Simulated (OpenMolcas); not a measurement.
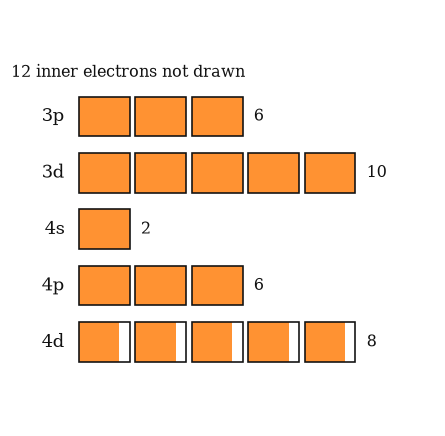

Figure 1. The outer shells of the leading configuration of the lowest level: a box for each of the 2l + 1 orbitals, shaded by the share of the shell that is filled, with the electron count at the right.

# Multiconfigurational calculation for Ag³⁺

Ag³⁺. Computed at this level: state-averaged SS-CASPT2, IPEA shift 0.25, imaginary shift 0.1 hartree, closed shells 4s 4p correlated, active space 8 electrons in the shell 4d, basis ANO-RCC-VTZP, X2C scalar Hamiltonian, spin-orbit coupling by RASSI with atomic mean-field integrals (OpenMolcas).

## Input file
```
&GATEWAY
Coord
1

Ag 0.0 0.0 0.0
Basis=ANO-RCC-VTZP
Group=XYZ
NoMove
AngMom=0.0 0.0 0.0
AMFI
RX2C
&SEWARD
&RASSCF
FileOrb=start.orb
Symmetry=1
Spin=3
nActEl=8 0 0
Inactive=9 9
Ras2=5 0
CIRoot=10 10 1
SDav=10
CIMx=300
Iter=120 100
PrWF=0.3
OrbListing=Nothing
MaxOrb=0
Atom
>>> COPY $Project.JobIph JOB001
&RASSCF
FileOrb=start.orb
Symmetry=1
Spin=1
nActEl=8 0 0
Inactive=9 9
Ras2=5 0
CIRoot=15 15 1
SDav=15
CIMx=300
Iter=120 100
PrWF=0.3
OrbListing=Nothing
MaxOrb=0
Atom
>>> COPY $Project.JobIph JOB002
&RASSI
NrOfJobIphs=2 10 15
1 2 3 4 5 6 7 8 9 10
1 2 3 4 5 6 7 8 9 10 11 12 13 14 15
IphNames
JOB001
JOB002
EJob
SpinOrbit
DIPRint=1.0
SOCoupling=1000.0
Subsets=2
MEES
Property=10
'ANGMOM' 1 'ANGMOM' 2 'ANGMOM' 3 'MLTPL  1' 1 'MLTPL  1' 2 'MLTPL  1' 3
'AMFI' 1 'AMFI' 2 'AMFI' 3 'MLTPL  2' 6
SOProperty=3
'ANGMOM' 1 'ANGMOM' 2 'ANGMOM' 3
>>> COPY JOB001 $Project.JobIph
&CASPT2
Multistate=10 1 2 3 4 5 6 7 8 9 10
Frozen=8 6
IPEA=0.25
Imaginary=0.1
MaxIter=60
WThr=0.0 0.3 0.05
PrWF=0.5
NoMix
>>> COPY JOB002 $Project.JobIph
&CASPT2
Multistate=15 1 2 3 4 5 6 7 8 9 10 11 12 13 14 15
Frozen=8 6
IPEA=0.25
Imaginary=0.1
MaxIter=60
WThr=0.0 0.3 0.05
PrWF=0.5
NoMix
```

The file start.orb holds starting orbitals from an earlier step. A driver script formed the levels outside the program, from RASSI's spin-orbit matrix and the CASPT2 energies (for multi-state variants, the effective Hamiltonian), averaged over the components of each term or state. The log and the time are those of the CASPT2 step.

Command:
```bash
OMP_NUM_THREADS=1 MOLCAS_MEM=2252 MOLCAS_PROJECT=a pymolcas a.inp > a.log  # once for each step of the input, in one work folder
```

## Log (extracts)
```
--- CASPT2 ---
Orbital specifications:
      -----------------------

      Symmetry species                           1   2
                                                ag  au
      Frozen orbitals                            8   6
      Inactive orbitals                          1   3
      Active orbitals                            5   0
      Secondary orbitals                        22  23
      Deleted orbitals                           0   0
      Number of basis functions                 36  32
Type of calculation                        MS-CASPT2
      Fock operator                              state-specific
      IPEA shift                                 0.25
      Real shift                                 0.00
      Imaginary shift                            0.10
      The input orbitals will be transformed to quasi-canonical
Reference energy:       -5310.5744970111
      E2 (Non-variational):      -0.4400287705
      Shift correction:          -0.0000968259
      E2 (Variational):          -0.4401255964
      Total energy:           -5311.0146226076
      Residual norm:              0.0000003663
      Reference weight:           0.94512
      Contributions to the CASPT2 correlation energy
      Active & Virtual Only:         -0.1763843080
      One Inactive Excited:          -0.1908935975
      Two Inactive Excited:          -0.0727508651
Reference energy:       -5310.5744970111
      E2 (Non-variational):      -0.4394633135
      Shift correction:          -0.0000960592
      E2 (Variational):          -0.4395593727
      Total energy:           -5311.0140563839
      Residual norm:              0.0000003728
      Reference weight:           0.94531
      Contributions to the CASPT2 correlation energy
      Active & Virtual Only:         -0.1760360659
      One Inactive Excited:          -0.1907212321
      Two Inactive Excited:          -0.0727060154
::    CASPT2 Root  1     Total energy:  -5311.01462261
::    CASPT2 Root  2     Total energy:  -5311.01405638
::    CASPT2 Root  3     Total energy:  -5311.01262252
::    CASPT2 Root  4     Total energy:  -5311.01338784
::    CASPT2 Root  5     Total energy:  -5311.01459626
::    CASPT2 Root  6     Total energy:  -5311.01369946
::    CASPT2 Root  7     Total energy:  -5311.01398182
::    CASPT2 Root  8     Total energy:  -5310.95754010
::    CASPT2 Root  9     Total energy:  -5310.95754012
::    CASPT2 Root 10     Total energy:  -5310.95754013
::    MS-CASPT2 Root  1     Total energy:  -5311.01486486
::    MS-CASPT2 Root  2     Total energy:  -5311.01465713
::    MS-CASPT2 Root  3     Total energy:  -5311.01447178
::    MS-CASPT2 Root  4     Total energy:  -5311.01407826
::    MS-CASPT2 Root  5     Total energy:  -5311.01347714
::    MS-CASPT2 Root  6     Total energy:  -5311.01314055
::    MS-CASPT2 Root  7     Total energy:  -5311.01237114
::    MS-CASPT2 Root  8     Total energy:  -5310.95752024
::    MS-CASPT2 Root  9     Total energy:  -5310.95751096
::    MS-CASPT2 Root 10     Total energy:  -5310.95749518
--- CASPT2 ---
Orbital specifications:
      -----------------------

      Symmetry species                           1   2
                                                ag  au
      Frozen orbitals                            8   6
      Inactive orbitals                          1   3
      Active orbitals                            5   0
      Secondary orbitals                        22  23
      Deleted orbitals                           0   0
      Number of basis functions                 36  32
Type of calculation                        MS-CASPT2
      Fock operator                              state-specific
      IPEA shift                                 0.25
      Real shift                                 0.00
      Imaginary shift                            0.10
      The input orbitals will be transformed to quasi-canonical
Reference energy:       -5310.5119363798
      E2 (Non-variational):      -0.4534877066
      Shift correction:          -0.0001080676
      E2 (Variational):          -0.4535957742
      Total energy:           -5310.9655321541
      Residual norm:              0.0000002132
      Reference weight:           0.94205
      Contributions to the CASPT2 correlation energy
      Active & Virtual Only:         -0.1841717534
      One Inactive Excited:          -0.1903491548
      Two Inactive Excited:          -0.0789667984
Reference energy:       -5310.5119363798
      E2 (Non-variational):      -0.4534853293
      Shift correction:          -0.0001079314
      E2 (Variational):          -0.4535932607
      Total energy:           -5310.9655296405
      Residual norm:              0.0000002172
      Reference weight:           0.94206
      Contributions to the CASPT2 correlation energy
      Active & Virtual Only:         -0.1842022968
      One Inactive Excited:          -0.1903164184
      Two Inactive Excited:          -0.0789666142
::    CASPT2 Root  1     Total energy:  -5310.96553215
::    CASPT2 Root  2     Total energy:  -5310.96552964
::    CASPT2 Root  3     Total energy:  -5310.96551835
::    CASPT2 Root  4     Total energy:  -5310.96551452
::    CASPT2 Root  5     Total energy:  -5310.96551264
::    CASPT2 Root  6     Total energy:  -5310.93263519
::    CASPT2 Root  7     Total energy:  -5310.93326225
::    CASPT2 Root  8     Total energy:  -5310.93134184
::    CASPT2 Root  9     Total energy:  -5310.93194738
::    CASPT2 Root 10     Total energy:  -5310.93311995
::    CASPT2 Root 11     Total energy:  -5310.93163923
::    CASPT2 Root 12     Total energy:  -5310.93131698
::    CASPT2 Root 13     Total energy:  -5310.93140756
::    CASPT2 Root 14     Total energy:  -5310.93135005
::    CASPT2 Root 15     Total energy:  -5310.81104151
::    MS-CASPT2 Root  1     Total energy:  -5310.96557040
::    MS-CASPT2 Root  2     Total energy:  -5310.96556222
::    MS-CASPT2 Root  3     Total energy:  -5310.96553007
::    MS-CASPT2 Root  4     Total energy:  -5310.96552153
::    MS-CASPT2 Root  5     Total energy:  -5310.96550795
::    MS-CASPT2 Root  6     Total energy:  -5310.93378755
::    MS-CASPT2 Root  7     Total energy:  -5310.93318854
::    MS-CASPT2 Root  8     Total energy:  -5310.93284010
::    MS-CASPT2 Root  9     Total energy:  -5310.93227939
::    MS-CASPT2 Root 10     Total energy:  -5310.93166643
::    MS-CASPT2 Root 11     Total energy:  -5310.93135548
::    MS-CASPT2 Root 12     Total energy:  -5310.93122494
::    MS-CASPT2 Root 13     Total energy:  -5310.93097145
::    MS-CASPT2 Root 14     Total energy:  -5310.93062713
::    MS-CASPT2 Root 15     Total energy:  -5310.81103605
```

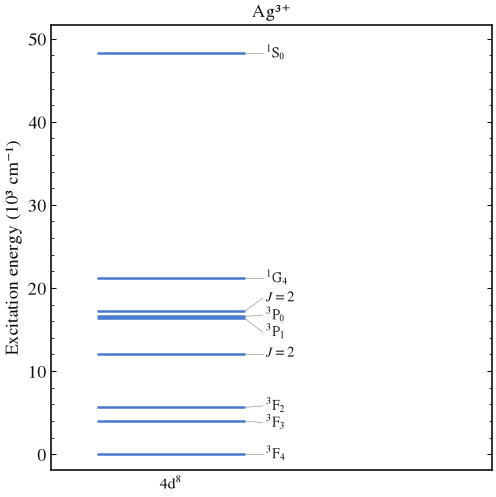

Figure 2. Level diagram of Ag³⁺. The lowest level is 4d⁸ ³F₄. The first excited level, 4d⁸ ³F₃, lies at 3,980 cm⁻¹. The ground term spreads over 5,620 cm⁻¹ in the order J = 4, 3, 2, an inverted multiplet. All levels drawn have even parity, so no electric dipole line joins them. The leading LS term holds 86 % of a level on average, 99 % of the ground level. The ground level has g = 1.249. Spin-orbit coupling puts the ground level 3,030 cm⁻¹ below the lowest spin-free term.

```csv
Configuration,Level,E (cm⁻¹),Landé g
4d⁸,³F₄,0,1.249
4d⁸,³F₃,"3,982",1.084
4d⁸,³F₂,"5,619",0.726
4d⁸,"J = 2 (even, mixed)","12,070",1.216
4d⁸,³P₁,"16,340",1.501
4d⁸,³P₀,"16,590",–
4d⁸,"J = 2 (even, mixed)","17,220",1.226
4d⁸,¹G₄,"21,170",1.002
4d⁸,¹S₀,"48,250",–
```

## Key numbers

- outcome: converged; degenerate states are split by up to 439 cm⁻¹
- lowest level: 4d⁸ ³F₄
- first excited level: 4d⁸ ³F₃, 3,982 cm⁻¹ (measured: 4,172)
- energy of the lowest spin-free term: −5311.01385 hartree
- energy of the lowest spin-orbit level: −5311.02766 hartree
- CASPT2 correlation energy: −0.4394 hartree
- largest spread among components of a term: 439.0 cm⁻¹
- lowest reference weight: 0.938
- hardware: 1 CPU thread, shared host
- wall time: 3.9 s

## Remarks

The components of ³F, which symmetry makes degenerate, are split by 439 cm⁻¹ in CASPT2, and those of 1 more by over 50 cm⁻¹. This is an artefact; the levels of such states rest on averages and are uncertain by about as much. The run is of multi-state type; this report uses its single-state energies. Caveats: only configurations of the active space are included.
